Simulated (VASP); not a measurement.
# Atoms in BaRu₂As₂

BaRu₂As₂ in the tetragonal space group I4/mmm; a = 4.163 Å and c = 12.085 Å. Cell and atoms were relaxed with PBE with D3(BJ) dispersion in VASP.

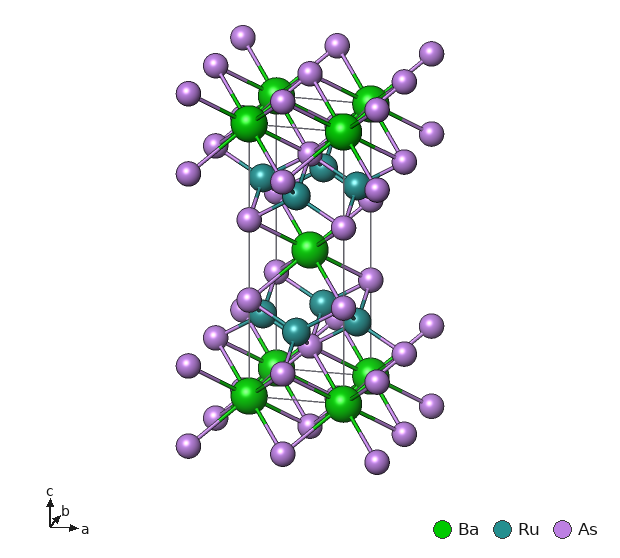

The frame is the conventional cell. Atoms beyond the cell are drawn where they complete the neighbours of those inside.

Each Ba has eight As neighbours, 3.44 Å away, at the corners of a distorted cube. Around each Ru lie four As, at the corners of a distorted tetrahedron, 2.42 Å away. The BaAs₈ cubes share faces and edges with one another. The RuAs₄ tetrahedra share edges and corners with one another. Each As is bound to four Ba and four Ru. Taken together, the bonds run through the whole crystal in three dimensions.

The conventional cell holds 2 formula units in 209.4 Å³, which makes a density of 7.76 g/cm³.

The run (VASP, cell relaxation, PBE+D3(BJ), BaAs2Ru2, 5 atoms, k-mesh 8×8×8, cutoff 450 eV) took 86 s on 8 MPI ranks of Intel Xeon 6975P-C (Granite Rapids), shared host.
